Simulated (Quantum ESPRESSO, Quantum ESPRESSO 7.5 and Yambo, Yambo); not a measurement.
# WSe2 (P6_3/mmc): Bethe-Salpeter spectra with Yambo

Wanted: excitons and ε₂ of WSe2 (P6_3/mmc), with cost.

Calculated with Quantum ESPRESSO 7.5 and Yambo 5.3.0; PBE and many-body steps on it, plane waves.

The database entry behind the starting cell differs from later determinations by our own check (a about 0.2 % long), so it need not match the best structure at ambient conditions.

**1. The structure**

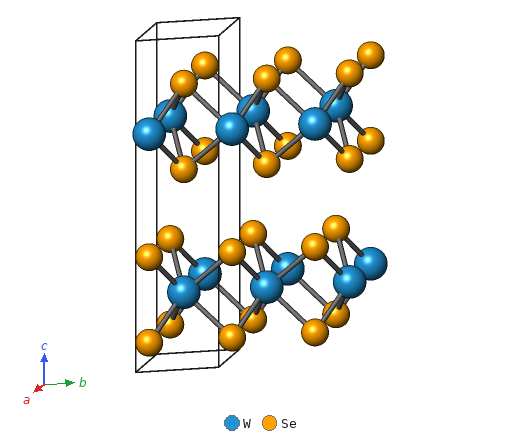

The starting structure, seen slightly off an axis (tungsten blue, selenium orange). 2×3×1 cells are drawn.

The cell and positions come from the Crystallography Open Database and are kept as given unless a step says otherwise. Spin-orbit coupling is left out unless a step names it.

**2. Empty states on the mesh, 3×3×1 mesh, 159 bands**

This step: Quantum ESPRESSO 7.5; DFT, PBE, plane waves, norm-conserving pseudopotentials.

The sums over transitions need many empty states on a uniform mesh; this step solves for them.

The input, pw.in:

```
&control
  calculation = 'nscf'
  prefix = 'x'
  outdir = 'o'
  pseudo_dir = 'pseudo'
/
&system
  ibrav = 0
  nat = 6
  ntyp = 2
  ecutwfc = 104.0
  nbnd = 159
  force_symmorphic = .true.
/
&electrons
  conv_thr = 1e-9
  electron_maxstep = 80
  diago_full_acc = .true.
  diago_thr_init = 5e-6
/
ATOMIC_SPECIES
  W 183.84 W.upf
  Se 78.971 Se.upf
CELL_PARAMETERS angstrom
  3.2900000000 -0.0000000000 0.0000000000
  -1.6450000000 2.8492235785 0.0000000000
  0.0000000000 0.0000000000 12.9700000000
ATOMIC_POSITIONS crystal
  W 0.3333333333 0.6666666667 0.2500000000
  W 0.6666666667 0.3333333333 0.7500000000
  Se 0.3333333333 0.6666666667 0.6210000000
  Se 0.6666666667 0.3333333333 0.1210000000
  Se 0.3333333333 0.6666666667 0.8790000000
  Se 0.6666666667 0.3333333333 0.3790000000
K_POINTS automatic
  3 3 1 0 0 0
```

Command:

```
$ OMP_NUM_THREADS=1 mpirun -n 8 pw.x -nk 4 -in pw.in > pw.out
```

Output:

```text
Program PWSCF v.7.5 starts

     This program is part of the open-source Quantum ESPRESSO suite
     for quantum simulation of materials; please cite
         "P. Giannozzi et al., J. Phys.:Condens. Matter 21 395502 (2009);
         "P. Giannozzi et al., J. Phys.:Condens. Matter 29 465901 (2017);
         "P. Giannozzi et al., J. Chem. Phys. 152 154105 (2020);
     in publications or presentations arising from this work. More details at

     Atomic positions and unit cell read from directory:
     o/x.save/

     Message from routine setup:
[...]
-133.7323-133.7323-133.7323-133.7323-133.6925-133.6925-133.6925-133.6925
[...]
19.7671  21.1556  23.4343  23.4343  24.1233  24.2434  24.2434  25.3350
     [... 8 further rows ...]
    49.8525  50.1906  50.4978  50.4978  51.3088  51.3088  51.9934  52.0045
    52.0045  52.3198  52.3199  53.4009  54.1208  54.1208  54.1857

     highest occupied, lowest unoccupied level (ev):    13.9730   15.3033

     XML data file, pseudopotentials, collected wavefunctions

=------------------------------------------------------------------------------=
   JOB DONE.
=------------------------------------------------------------------------------=
```

The job ended after 20 s (8 MPI ranks of Arm Neoverse V1, shared host; peak memory 1.1 GiB; 2.5 min of CPU time).

Numbers from this step:

```
gap                                                           : 1.330 eV
k of the valence top                                          : 0, 0, 0
k of the conduction bottom                                    : 0.3333, 0.3333, 0
least direct gap                                              : 1.524 eV
k points computed                                             : 3
lowest point of the top converged band, above the valence top : 40.21 eV
```

On this mesh the gap is 1.330 eV.

The density comes from a self-consistent run that is not shown.

**3. Conversion and set-up**

This step: Yambo 5.3.0; conversion and set-up on PBE, plane waves, norm-conserving pseudopotentials.

The states are converted to the many-body program's format and the q mesh is built.

Command:

```
$ (cd o/x.save; p2y > p2y.log; mv SAVE ../..); yambo > setup.log
```

Output:

```text
 Yambo, version 5.3.0

 [02] CORE Variables Setup
 =========================

  [02.01] Unit cells
  ==================

  Cell kind             :  HCP
  Atoms in the cell     :  W  Se
  number of W  atoms    :  2
  number of Se atoms    :   4

  List of atomic masses
  Mass of W     :  183.8400
  Mass of Se    :  78.97100

  List of atomic coordinates    : [cc]
  W1       : -0.31086E-09   3.5895       6.1274      order 1
  W2       :   3.10860   1.79475  18.38231  order 2
  Se1       : -0.31086E-09   3.5895       15.221      order 3
[...]
0.000000  0.000000  0.000000  0.000000  0.000000  0.000000  0.000000  0.000000

 [03] Transferred momenta grid and indexing
 ==========================================

 IBZ Q-points                                      :  3
 BZ  Q-points                                      :   9

 K/Q-points units:
 rlu = crystal or reduced units; cc = cartesian coordinates; iku = interal k-units

 Q [1]          [rlu]:  0.000000  0.000000  0.000000
 Q [2]          [rlu]: -0.24284E-17  0.33333       0.0000
 Q [3]          [rlu]:  0.333333  0.333333  0.000000

  [03.01] X indexes
  =================

   [03.01.01] Sigma indexes
   ========================

 [06] Game Over & Game summary
```

**4. Screening and self-energy, 3×3×1 mesh, 159 bands, screening to 95.2 eV**

Now the one-shot GW correction: screening in the RPA, then the self-energy of the levels asked for.

This step: G0W0 on PBE, plane waves, norm-conserving pseudopotentials.

The input, gw1.in:

```
HF_and_locXC
gw0
dyson
ppa
em1d
rim_cut
RandQpts= 1000000
RandGvec= 1 RL
EXXRLvcs= 104 Ry
VXCRLvcs= 416 Ry
Chimod= "HARTREE"
% BndsRnXp
 1 | 159 |
%
NGsBlkXp= 7 Ry
% LongDrXp
 1 | 1 | 1 |
%
% GbndRnge
 1 | 159 |
%
DysSolver= "n"
ExtendOut
PPAPntXp= 27.21138 eV
% QPkrange
 1 | 1 | 61 | 64 |
 3 | 3 | 61 | 64 |
%
```

Command:

```
$ OMP_NUM_THREADS=2 mpirun -n 4 yambo -F gw1.in -J gw1 -C gw1 > gw1.log
```

Output:

```text
 Yambo, version 5.3.0

 [02] CORE Variables Setup
 =========================

  [... cell, symmetries and grids as in the set-up ...]

  [02.05] Energies & Occupations
  ==============================

  [X] === General ===
  [X] Electronic Temperature                        :  0.000000  0.000000 [eV K]
  [X] Bosonic    Temperature                        :  0.000000  0.000000 [eV K]
  [X] Finite Temperature mode                       : no
  [X] El. density                                   :  0.10199E+25 [cm-3]
[...]
QP @ state[ 1 ] b range                          :   61   64
   QP @ state[ 2 ] K range                          :  3  3
   QP @ state[ 2 ] b range                          :   61   64
   GF energies kind                                 : Perdew, Burke & Ernzerhof(X)+Perdew, Burke & Ernzerhof(C)
   GF WF`s kind                                     : Perdew, Burke & Ernzerhof(X)+Perdew, Burke & Ernzerhof(C)
   Xs energies kind                                 : Perdew, Burke & Ernzerhof(X)+Perdew, Burke & Ernzerhof(C)
   Xs WF`s kind                                     : Perdew, Burke & Ernzerhof(X)+Perdew, Burke & Ernzerhof(C)

 [11] Game Over & Game summary
```

This step gave:

- G0W0 gap on the points computed: 1.887 eV
- starting gap on the mesh: 1.330 eV
- k of the valence top: 0, 0, 0
- k of the conduction bottom: 0.3333, 0.3333, 0
- least direct G0W0 gap on the computed points: 2.136 eV

The gap on the mesh goes from 1.33 eV to 1.89 eV, a correction of +0.56 eV.

The gap opens by 0.557 eV; the next steps shift the empty bands rigidly by 0.612 eV, the correction at the start's least direct gap. The exciton steps add spin-orbit coupling, which this shift does not hold.

**5. Empty states on the mesh, 3×3×1 mesh, 180 bands**

This step: Quantum ESPRESSO 7.5; DFT, PBE with spin-orbit coupling, plane waves, norm-conserving pseudopotentials.

pw.in: that of step 2 with these lines changed.

```diff
@@ -11,4 +11,6 @@
   ecutwfc = 104.0
-  nbnd = 159
+  nbnd = 180
   force_symmorphic = .true.
+  noncolin = .true.
+  lspinorb = .true.
 /
```

Command:

```
$ OMP_NUM_THREADS=1 mpirun -n 8 pw.x -nk 4 -in pw.in > pw.out
```

Output:

```text
[banner, memory and clock lines left out]
Program PWSCF v.7.5 starts

     Atomic positions and unit cell read from directory:
     o/x.save/

     Message from routine setup:
     using ibrav=0 with symmetry is DISCOURAGED, use correct ibrav instead

     Message from routine divide_et_impera:
     suboptimal parallelization: some nodes have no k-points

     bravais-lattice index     =            0
     lattice parameter (alat)  =       6.2172  a.u.
     unit-cell volume          =     820.4630 (a.u.)^3
     number of atoms/cell      =            6
[...]
29.2357  29.2358  29.3137  29.3138

          k = 0.3333 0.5774 0.0000 ( 14730 PWs)   bands (ev):

[...]
-131.7626-131.7626-131.7626-131.7626-131.7625-131.7625-131.7625-131.7625
  -131.7369-131.7369-131.7369-131.7369-131.7368-131.7368-131.7368-131.7368
[...]
-33.4953 -33.4953 -33.4946 -33.4946 -31.5744 -31.5744 -31.5635 -31.5635
     [... 11 further rows ...]
    26.9916  26.9916  27.1446  27.1446  27.6943  27.6943  28.4139  28.4139
    29.9415  29.9416  29.9869  29.9877

     highest occupied, lowest unoccupied level (ev):    14.0434   15.2479

     XML data file, pseudopotentials, collected wavefunctions
```

Run time: 38 s. Hardware: 8 MPI ranks; peak memory 2 GiB.

Numbers from this step:

- gap: 1.205 eV
- k of the valence top: 0, 0, 0
- k of the conduction bottom: 0.3333, 0.3333, 0
- least direct gap: 1.312 eV
- k points computed: 3
- lowest point of the top converged band, above the valence top: 15.27 eV

On this mesh the gap is 1.205 eV.

The density comes from a self-consistent run that is not shown, made with spin-orbit coupling and fully relativistic files.

**6. Conversion and set-up**

This step: Yambo 5.3.0; conversion and set-up on PBE with spin-orbit coupling, plane waves, norm-conserving pseudopotentials.

Command:

```
$ (cd o/x.save; p2y > p2y.log; mv SAVE ../..); yambo > setup.log
```

Output:

```text
 Yambo, version 5.3.0

 [02] CORE Variables Setup
 =========================

  [02.01] Unit cells
  ==================

  Cell kind             :  HCP
  Atoms in the cell     :  W  Se
  number of W  atoms    :  2
  number of Se atoms    :   4

  List of atomic masses
  Mass of W     :  183.8400
  Mass of Se    :  78.97100

  List of atomic coordinates    : [cc]
  W1       : -0.31086E-09   3.5895       6.1274      order 1
  W2       :   3.10860   1.79475  18.38231  order 2
  Se1       : -0.31086E-09   3.5895       15.221      order 3
[...]
0.000000  0.000000  0.000000  0.000000

 [03] Transferred momenta grid and indexing
 ==========================================

 IBZ Q-points                                      :  3
 BZ  Q-points                                      :   9

 K/Q-points units:
 rlu = crystal or reduced units; cc = cartesian coordinates; iku = interal k-units

 Q [1]          [rlu]:  0.000000  0.000000  0.000000
 Q [2]          [rlu]: -0.24284E-17  0.33333       0.0000
 Q [3]          [rlu]:  0.333333  0.333333  0.000000

  [03.01] X indexes
  =================

   [03.01.01] Sigma indexes
   ========================

 [06] Game Over & Game summary
```

(Continued in part 2 of 2.)

[Paths, hosts, dates, memory and timing lines, banners, echoed tables and standing remarks are left out of the program output.]

[Logs are printed without paths, hosts, clocks, repeated set-up lines and the standing remarks that a program may print on its own settings, such as how far it seeks lower states.]

[Runs of the session that timed out or met a known fault of the program may be left out.]

[Hosts, paths, dates, database ids (printed as entryN), source tags and the programs' standing remarks are cut or masked in the printed files.]
